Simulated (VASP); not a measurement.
# Ta3N5: GW quasiparticle gap

How does the gap of Ta3N5 change from the starting functional to GW? The cell has space group Cmcm. The start is a cell from a database of measured crystal structures.

Main program and level: VASP 6.6.1; r2SCAN; plane waves and PAW (Ta_sv_GW, N_GW), in the first sound run; inputs show where later runs differ.

### Step 1. Starting point

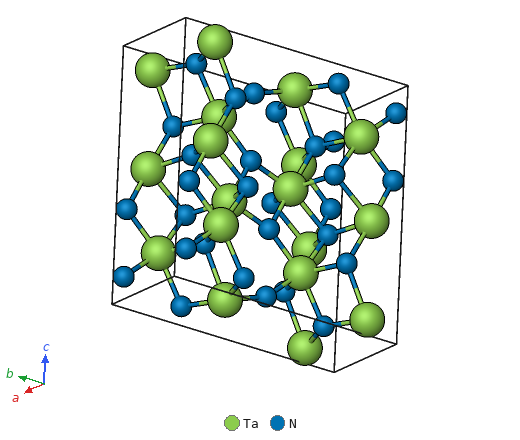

The cell as given, from a free direction (tantalum green, nitrogen blue). This picture shows the conventional cell, with its axes. Some periodic images of atoms are drawn too.

Coordinates:

```
Ta N
1.0
     1.94310   -5.10590    0.00000
     1.94310    5.10590    0.00000
     0.00000    0.00000   10.26240
Ta N
6 10
Direct
  0.80290 0.19710 0.25000
  0.19710 0.80290 0.75000
  0.86545 0.13455 0.55906
  0.13455 0.86545 0.05906
  0.13455 0.86545 0.44094
  0.86545 0.13455 0.94094
  0.23678 0.76322 0.25000
  0.76322 0.23678 0.75000
  0.95299 0.04701 0.11949
  0.04701 0.95299 0.61949
  0.04701 0.95299 0.88051
  0.95299 0.04701 0.38051
  0.69138 0.30862 0.07378
  0.30862 0.69138 0.57378
  0.30862 0.69138 0.92622
  0.69138 0.30862 0.42622
```

### Step 2. Ground state

The orbitals come from a self-consistent r2SCAN run with a tight EDIFF and a narrow smearing. KPOINTS_OPT adds the bands along a path, which shows whether the mesh holds the band edges.

Input file INCAR:

```
SYSTEM = Ta3N5
PREC = Accurate
ENCUT = 450
EDIFF = 1E-08
NELM = 100
ISMEAR = 0
SIGMA = 0.01
LREAL = .FALSE.
ALGO = Normal
METAGGA = R2SCAN
LASPH = .TRUE.
NBANDS = 80
LORBIT = 11
LWAVE = .TRUE.
LCHARG = .FALSE.
KPAR = 2
```

Input file POSCAR:

```
Ta3N5
1.0
    1.9431000000     -5.1059000000      0.0000000000
    1.9431000000      5.1059000000      0.0000000000
    0.0000000000      0.0000000000     10.2624000000
Ta N
6 10
Direct
    0.8029000000      0.1971000000      0.2500000000
    0.1971000000      0.8029000000      0.7500000000
    0.8654500000      0.1345500000      0.5590600000
    0.1345500000      0.8654500000      0.0590600000
    0.1345500000      0.8654500000      0.4409400000
    0.8654500000      0.1345500000      0.9409400000
    0.2367800000      0.7632200000      0.2500000000
    0.7632200000      0.2367800000      0.7500000000
    0.9529900000      0.0470100000      0.1194900000
    0.0470100000      0.9529900000      0.6194900000
    0.0470100000      0.9529900000      0.8805100000
    0.9529900000      0.0470100000      0.3805100000
    0.6913800000      0.3086200000      0.0737800000
    0.3086200000      0.6913800000      0.5737800000
    0.3086200000      0.6913800000      0.9262200000
    0.6913800000      0.3086200000      0.4262200000
```

Input file KPOINTS:

```
Automatic mesh
0
Gamma
4 4 1
0 0 0
```

Input file KPOINTS_OPT:

```
Line mode
8
Line-mode
Reciprocal
  0.00000000   0.00000000   0.00000000 GAMMA
  0.28620643   0.28620643   0.00000000 X

  0.28620643   0.28620643   0.00000000 X
  0.00000000   0.50000000   0.00000000 S

  0.00000000   0.50000000   0.00000000 S
  0.00000000   0.50000000   0.50000000 R

  0.00000000   0.50000000   0.50000000 R
  0.28620643   0.28620643   0.50000000 A

  0.28620643   0.28620643   0.50000000 A
  0.00000000   0.00000000   0.50000000 Z

  0.00000000   0.00000000   0.50000000 Z
  0.00000000   0.00000000   0.00000000 GAMMA

  0.00000000   0.00000000   0.00000000 GAMMA
 -0.50000000   0.50000000   0.00000000 Y

 -0.50000000   0.50000000   0.00000000 Y
 -0.28620643   0.71379357   0.00000000 X1

 -0.28620643   0.71379357   0.00000000 X1
 -0.28620643   0.71379357   0.50000000 A1

 -0.28620643   0.71379357   0.50000000 A1
 -0.50000000   0.50000000   0.50000000 T

 -0.50000000   0.50000000   0.50000000 T
 -0.50000000   0.50000000   0.00000000 Y

  0.00000000   0.00000000   0.50000000 Z
 -0.50000000   0.50000000   0.50000000 T
```

Potentials, in the order of the species: Ta_sv_GW and N_GW (PBE family, release 64).

The run is started by

```bash
$ mpirun -np 16 vasp_std
```

Output:

```text
[banner, memory and clock lines left out]
running   16 mpi-ranks, on    1 nodes
 distrk:  each k-point on    8 cores,    2 groups
 distr:  one band on    1 cores,    8 groups

 POSCAR found type information on POSCAR TaN
 POSCAR found :  2 types and      16 ions
|                                                                             |
|           W    W    AA    RRRRR   N    N  II  N    N   GGGG   !!!           |
|           W    W   A  A   R    R  NN   N  II  NN   N  G    G  !!!           |
|           W    W  A    A  R    R  N N  N  II  N N  N  G       !!!           |
|           W WW W  AAAAAA  RRRRR   N  N N  II  N  N N  G  GGG   !            |
|           WW  WW  A    A  R   R   N   NN  II  N   NN  G    G                |
|           W    W  A    A  R    R  N    N  II  N    N   GGGG   !!!           |
|                                                                             |
|     For optimal performance we recommend to set                             |
|       NCORE = 2 up to number-of-cores-per-socket                            |
|     NCORE specifies how many cores store one orbital (NPAR=cpu/NCORE).      |
|     This setting can greatly improve the performance of VASP for DFT.       |
|     The default, NCORE=1 might be grossly inefficient on modern             |
|     multi-core architectures or massively parallel machines. Do your        |
|     Unfortunately you need to use the default for GW and RPA                |
|     calculations (for HF NCORE is supported but not extensively tested      |
|     yet).                                                                   |
|                                                                             |

|                                                                             |
|               ----> ADVICE to this user running VASP <----                  |
|                                                                             |
|     You enforced a specific xc type in the INCAR file but a different       |
|     [... a line on the potential file left out ...]
|     I HOPE YOU KNOW WHAT YOU ARE DOING!                                     |
|                                                                             |

 LDA part: xc-table for (None), standard interpolation
 POSCAR, INCAR and KPOINTS ok, starting setup
 FFT: planning ... GRIDC
 FFT: planning ... GRID_SOFT
 FFT: planning ... GRID
 WAVECAR not read
 entering main loop
       N       E                     dE             d eps       ncg     rms          rms(c)
DAV:   1     0.101367097129E+04    0.10137E+04   -0.72887E+04  1144   0.147E+03
DAV:   2    -0.384095614495E+03   -0.13978E+04   -0.13403E+04  1584   0.520E+02
DAV:   3    -0.502601634389E+03   -0.11851E+03   -0.11765E+03  1408   0.147E+02
DAV:   4    -0.506178011475E+03   -0.35764E+01   -0.35687E+01  1576   0.301E+01
DAV:   5    -0.506241746938E+03   -0.63735E-01   -0.63685E-01  1400   0.377E+00    0.827E+01
DAV:   6    -0.415463441069E+03    0.90778E+02   -0.18324E+02  1528   0.449E+01    0.792E+01
DAV:   7    -0.418145166372E+03   -0.26817E+01   -0.75671E+00  1408   0.108E+01    0.361E+01
DAV:   8    -0.418505119297E+03   -0.35995E+00   -0.88910E-01  1528   0.601E+00    0.138E+01
DAV:   9    -0.418589007027E+03   -0.83888E-01   -0.21779E-01  1568   0.243E+00    0.103E+00
DAV:  10    -0.418590536046E+03   -0.15290E-02   -0.15673E-02  1520   0.707E-01    0.501E-01
DAV:  11    -0.418591156813E+03   -0.62077E-03   -0.27833E-03  1352   0.216E-01    0.664E-01
DAV:  12    -0.418591185060E+03   -0.28247E-04   -0.23109E-04  1616   0.962E-02    0.423E-01
DAV:  13    -0.418591226605E+03   -0.41545E-04   -0.70899E-05  1368   0.359E-02    0.120E-01
DAV:  14    -0.418591222653E+03    0.39518E-05   -0.29294E-05  1576   0.256E-02    0.333E-02
DAV:  15    -0.418591223358E+03   -0.70489E-06   -0.26627E-06  1384   0.570E-03    0.270E-02
DAV:  16    -0.418591224506E+03   -0.11483E-05   -0.28607E-07  1504   0.251E-03    0.928E-03
DAV:  17    -0.418591225335E+03   -0.82892E-06   -0.11218E-07  1224   0.155E-03    0.525E-04
DAV:  18    -0.418591225308E+03    0.27405E-07   -0.10914E-08   848   0.704E-04    0.770E-04
DAV:  19    -0.418591225312E+03   -0.39254E-08   -0.11465E-08   792   0.414E-04
   1 F= -.41859123E+03 E0= -.41859123E+03  d E =0.000000E+00
 Start KPOINTS_OPT (optional k-point list driver)
k-point batch [1-7\96]
       N       E                     dE             ncg
DAV:   1    -0.217732866879E+04   -0.13680E+05     1168
DAV:   2    -0.117475674650E+05   -0.95702E+04     1584
DAV:   3    -0.125776777054E+05   -0.83011E+03     1464
DAV:   4    -0.126080993193E+05   -0.30422E+02     1616
DAV:   5    -0.126088844636E+05   -0.78514E+00     1488
DAV:   6    -0.126089159164E+05   -0.31453E-01     1608
DAV:   7    -0.126089173643E+05   -0.14480E-02     1488
DAV:   8    -0.126089174407E+05   -0.76398E-04     1600
DAV:   9    -0.126089174458E+05   -0.50919E-05     1344
DAV:  10    -0.126089174463E+05   -0.42104E-06     1200
DAV:  11    -0.126089174463E+05   -0.38675E-07     1000
DAV:  12    -0.126089174463E+05   -0.48749E-08      936
[...]
k-point batch [92-96\96]
       N       E                     dE             ncg
DAV:   1    -0.366329726301E+03   -0.10070E+05      824
DAV:   2    -0.728086915045E+04   -0.69145E+04     1096
DAV:   3    -0.790247527847E+04   -0.62161E+03     1056
DAV:   4    -0.792359917754E+04   -0.21124E+02     1096
DAV:   5    -0.792433601726E+04   -0.73684E+00     1064
DAV:   6    -0.792436072480E+04   -0.24708E-01     1144
DAV:   7    -0.792436165069E+04   -0.92589E-03     1056
DAV:   8    -0.792436170544E+04   -0.54752E-04     1144
DAV:   9    -0.792436170844E+04   -0.30041E-05      936
DAV:  10    -0.792436170864E+04   -0.20295E-06      880
DAV:  11    -0.792436170866E+04   -0.12735E-07      728
DAV:  12    -0.792436170866E+04   -0.27467E-09      648
 writing wavefunctions
```

Elapsed: 9.1 min, on 16 MPI ranks of Intel Xeon Platinum 8259CL at 2.50GHz (Skylake/Cascade Lake), shared host; peak memory 4.1 GiB; 2.4 h of CPU time.

Lines that name or quote the potential files are left out of all logs, and their timing lines are given in words.

OUTCAR, selected parts (step 2):

```text
ion  position               nearest neighbor table
   1  0.803  0.197  0.250-   9 2.04  12 2.04   7 2.06   7 2.06  16 2.14  13 2.14   6 3.24   3 3.24
                             4 3.25   4 3.25   5 3.25   5 3.25
   2  0.197  0.803  0.750-  10 2.04  11 2.04   8 2.06   8 2.06  15 2.14  14 2.14   5 3.24   4 3.24
                             3 3.25   3 3.25   6 3.25   6 3.25
   3  0.865  0.135  0.559-  10 1.96  14 2.03  14 2.03  12 2.04   8 2.22  16 2.24   5 3.00   1 3.24
                             2 3.25   2 3.25   5 3.29   5 3.29
   4  0.135  0.865  0.059-   9 1.96  13 2.03  13 2.03  11 2.04   7 2.22  15 2.24   6 3.00   2 3.24
                             1 3.25   1 3.25   6 3.29   6 3.29
   5  0.135  0.865  0.441-  12 1.96  16 2.03  16 2.03  10 2.04   7 2.22  14 2.24   3 3.00   2 3.24
                             1 3.25   1 3.25   3 3.29   3 3.29
   6  0.865  0.135  0.941-  11 1.96  15 2.03  15 2.03   9 2.04   8 2.22  13 2.24   4 3.00   1 3.24
                             2 3.25   2 3.25   4 3.29   4 3.29
   7  0.237  0.763  0.250-   1 2.06   1 2.06   5 2.22   4 2.22
   8  0.763  0.237  0.750-   2 2.06   2 2.06   6 2.22   3 2.22
   9  0.953  0.047  0.119-   4 1.96   1 2.04   6 2.04
  10  0.047  0.953  0.619-   3 1.96   2 2.04   5 2.04
  11  0.047  0.953  0.881-   6 1.96   2 2.04   4 2.04
  12  0.953  0.047  0.381-   5 1.96   1 2.04   3 2.04
  13  0.691  0.309  0.074-   4 2.03   4 2.03   1 2.14   6 2.24
  14  0.309  0.691  0.574-   3 2.03   3 2.03   2 2.14   5 2.24
  15  0.309  0.691  0.926-   6 2.03   6 2.03   2 2.14   4 2.24
  16  0.691  0.309  0.426-   5 2.03   5 2.03   1 2.14   3 2.24

  LATTYP: Found a base centered orthorhombic cell.
 ALAT       =     3.8862000000
 B/A-ratio  =     2.6277083012
 C/A-ratio  =     2.6407287324

 Subroutine GETGRP returns: Found  8 space group operations
 (whereof  4 operations were pure point group operations)

The static configuration has the point symmetry C_2h.
 The point group associated with its full space group is D_2h.

 Found      7 irreducible k-points:

   k-points           NKPTS =      7   k-points in BZ     NKDIM =      7   number of bands    NBANDS=     80

   dimension x,y,z NGX =    40 NGY =   40 NGZ =   72
   dimension x,y,z NGXF=    80 NGYF=   80 NGZF=  144

   ENCUT  =  450.0 eV  33.07 Ry    5.75 a.u.   9.45  9.45 17.75*2*pi/ulx,y,z

   NELECT =     128.0000    total number of electrons

 k-points in reciprocal lattice and weights: Automatic mesh
   0.00000000  0.00000000  0.00000000       0.062
   0.25000000 -0.00000000  0.00000000       0.250
   0.50000000 -0.00000000  0.00000000       0.125
   0.25000000  0.25000000  0.00000000       0.125
   0.50000000  0.25000000  0.00000000       0.250
  -0.25000000  0.25000000  0.00000000       0.125
   0.50000000  0.50000000  0.00000000       0.062

 average (electrostatic) potential at core
       1 -94.2177       2 -94.2177       3 -94.0481       4 -94.0481       5 -94.0481
       6 -94.0481       7 -62.9616       8 -62.9616       9 -62.6883      10 -62.6883
      11 -62.6883      12 -62.6883      13 -62.8892      14 -62.8892      15 -62.8892
      16 -62.8892

 E-fermi :   6.5555

 k-point     1 :       0.0000    0.0000    0.0000
  band No.  band energies     occupation
    ...
     60       5.3915      2.00000
     61       5.4921      2.00000
     62       5.7879      2.00000
     63       6.0297      2.00000
     64       6.3240      2.00000
     65       8.1435      0.00000
     66       8.4364      0.00000
     67       8.8229      0.00000
     68       9.1623      0.00000
     69       9.4799      0.00000
    ...

 k-point     2 :       0.2500   -0.0000    0.0000
  band No.  band energies     occupation
    ...
     60       5.3705      2.00000
     61       5.4059      2.00000
     62       5.5723      2.00000
     63       5.7103      2.00000
     64       6.2323      2.00000
     65       8.6482      0.00000
     66       9.2519      0.00000
     67       9.3966      0.00000
     68       9.5799      0.00000
     69       9.5930      0.00000
    ...

 k-point     3 :       0.5000   -0.0000    0.0000
  band No.  band energies     occupation
    ...
     60       4.8609      2.00000
     61       5.2406      2.00000
     62       5.2846      2.00000
     63       5.7610      2.00000
     64       5.9378      2.00000
     65       8.4485      0.00000
     66       8.4953      0.00000
     67       9.3318      0.00000
     68       9.6545      0.00000
     69       9.7407      0.00000
    ...

  Total       -2.7005878     -2.1621872     -0.5510651      0.0000000      0.0000000      0.0000000
  in kB      -21.2482173    -17.0120827     -4.3357784      0.0000000      0.0000000      0.0000000
  external PRESSURE =     -14.1986928 kB  Pullay stress =       0.0000000 kB

  energy-cutoff  :      450.00
  volume of cell :      203.63
      direct lattice vectors                 reciprocal lattice vectors
     1.943100000 -5.105900000  0.000000000     0.257320776 -0.097925929  0.000000000
     1.943100000  5.105900000  0.000000000     0.257320776  0.097925929  0.000000000
     0.000000000  0.000000000 10.262400000     0.000000000  0.000000000  0.097443093

 POSITION                                       TOTAL-FORCE (eV/Angst)
 -----------------------------------------------------------------------------------
      1.94310     -3.09315      2.56560         0.000000     -0.099331     -0.000000
      1.94310      3.09315      7.69680         0.000000      0.099331     -0.000000
      1.94310     -3.73190      5.73730         0.000000     -0.316023      0.244311
      1.94310      3.73190      0.60610         0.000000      0.316023      0.244311
      1.94310      3.73190      4.52510         0.000000      0.316023     -0.244311
      1.94310     -3.73190      9.65630         0.000000     -0.316023     -0.244311
      1.94310      2.68795      2.56560         0.000000     -0.105570     -0.000000
      1.94310     -2.68795      7.69680         0.000000      0.105570     -0.000000
      1.94310     -4.62584      1.22625         0.000000     -0.095547     -0.227485
      1.94310      4.62584      6.35745         0.000000      0.095547     -0.227485
      1.94310      4.62584      9.03615         0.000000      0.095547      0.227485
      1.94310     -4.62584      3.90495         0.000000     -0.095547      0.227485
      1.94310     -1.95433      0.75716         0.000000     -0.060732     -0.045198
      1.94310      1.95433      5.88836         0.000000      0.060732     -0.045198
      1.94310      1.95433      9.50524         0.000000      0.060732      0.045198
      1.94310     -1.95433      4.37404         0.000000     -0.060732      0.045198
 -----------------------------------------------------------------------------------
    total drift:                                0.000000     -0.000000     -0.000000

  FREE ENERGIE OF THE ION-ELECTRON SYSTEM (eV)
  ---------------------------------------------------
  free  energy   TOTEN  =      -418.5912253117 eV

  energy  without entropy=     -418.5912253117  energy(sigma->0) =     -418.59122531

 total charge
# of ion       s       p       d       f       tot
--------------------------------------------------
    1        2.903   6.091   2.067   0.180  11.242
    2        2.903   6.091   2.067   0.180  11.242
    3        2.919   6.092   2.108   0.182  11.300
    4        2.919   6.092   2.108   0.182  11.300
    5        2.919   6.092   2.108   0.182  11.300
    6        2.919   6.092   2.108   0.182  11.300
    7        1.226   2.495   0.000   0.000   3.721
    8        1.226   2.495   0.000   0.000   3.721
    9        1.245   2.491   0.000   0.000   3.736
   10        1.245   2.491   0.000   0.000   3.736
   11        1.245   2.491   0.000   0.000   3.736
   12        1.245   2.491   0.000   0.000   3.736
   13        1.232   2.522   0.000   0.000   3.754
   14        1.232   2.522   0.000   0.000   3.754
   15        1.232   2.522   0.000   0.000   3.754
   16        1.232   2.522   0.000   0.000   3.754
--------------------------------------------------
tot         29.840  61.594  12.565   1.088 105.088

[... 3 further parts left out ...]
```

The PAW data sets were made with PBE, which is usual practice but a small mismatch for other functionals.

Numbers from this step:

| Property | Result |
| --- | --- |
| free energy (TOTEN) | -418.5912 eV |
| Fermi energy | 6.556 eV |
| pressure | -1.420 GPa |
| least gap on mesh and path | 1.543 eV |
| least direct gap on mesh and path | 1.795 eV |

The highest empty bands on the path are converged less tightly, to about 0.1 eV. Electronic bands along the path, in eV, zero at the valence-band top; v1 is the highest filled band, c1 the lowest empty one:

| point | v4 | v3 | v2 | v1 | c1 | c2 | c3 | c4 |
| --- | --- | --- | --- | --- | --- | --- | --- | --- |
| Γ | -0.87 | -0.58 | -0.34 | -0.04 | 1.78 | 2.07 | 2.46 | 2.80 |
| X | -1.51 | -1.17 | -0.90 | -0.52 | 2.16 | 2.64 | 2.69 | 3.10 |
| S | -1.13 | -1.08 | -0.61 | -0.43 | 2.08 | 2.13 | 2.96 | 3.29 |
| R | -0.80 | -0.80 | -0.56 | -0.56 | 2.28 | 2.28 | 3.01 | 3.01 |
| A | -1.21 | -1.21 | -1.03 | -1.03 | 2.68 | 2.68 | 3.06 | 3.06 |
| Z | -0.79 | -0.79 | -0.59 | -0.59 | 1.95 | 1.95 | 2.83 | 2.83 |
| Γ | -0.87 | -0.58 | -0.34 | -0.04 | 1.78 | 2.07 | 2.46 | 2.80 |
| Y | -1.02 | -0.99 | -0.84 | -0.35 | 1.54 | 2.18 | 2.67 | 3.30 |
| X1 | -1.51 | -1.17 | -0.90 | -0.52 | 2.16 | 2.64 | 2.69 | 3.10 |
| A1 | -1.21 | -1.21 | -1.03 | -1.03 | 2.68 | 2.68 | 3.06 | 3.06 |
| T | -1.25 | -1.25 | -0.65 | -0.65 | 1.89 | 1.89 | 3.01 | 3.01 |
| Y | -1.02 | -0.99 | -0.84 | -0.35 | 1.54 | 2.18 | 2.67 | 3.30 |
| jump to Z | -0.79 | -0.79 | -0.59 | -0.59 | 1.95 | 1.95 | 2.83 | 2.83 |
| T | -1.25 | -1.25 | -0.65 | -0.65 | 1.89 | 1.89 | 3.01 | 3.01 |

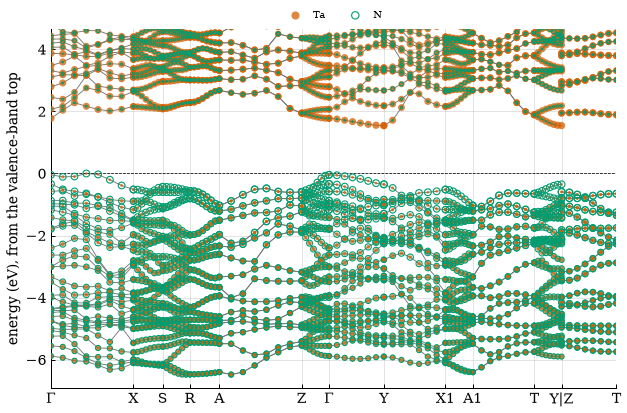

Electronic bands along the path; dots are coloured as in the legend, and their area grows with the weight.

The cell has a gap of 1.54 eV on mesh and path. Spin-orbit coupling is left out, which can shift or reorder these edges. Forces of up to 0.40 eV/Å remain in these settings.

[end of part 1 of 5]

[Lines on the potential files, build, host, timing and source positions are cut from VASP's logs without a mark.]

[Logs are printed without paths, hosts, clocks, repeated set-up lines and the standing remarks that a program may print on its own settings, such as how far it seeks lower states.]

[Hosts, paths, dates, database ids (printed as entryN), source tags and the programs' standing remarks are cut or masked in the printed files.]

[Pressures printed for these runs are not shown converged in the cutoff: they can be off by several GPa and have the wrong sign.]

[In band tables of VASP the shares of atoms and orbitals are scaled to a sum of 1 inside the atoms' spheres.]
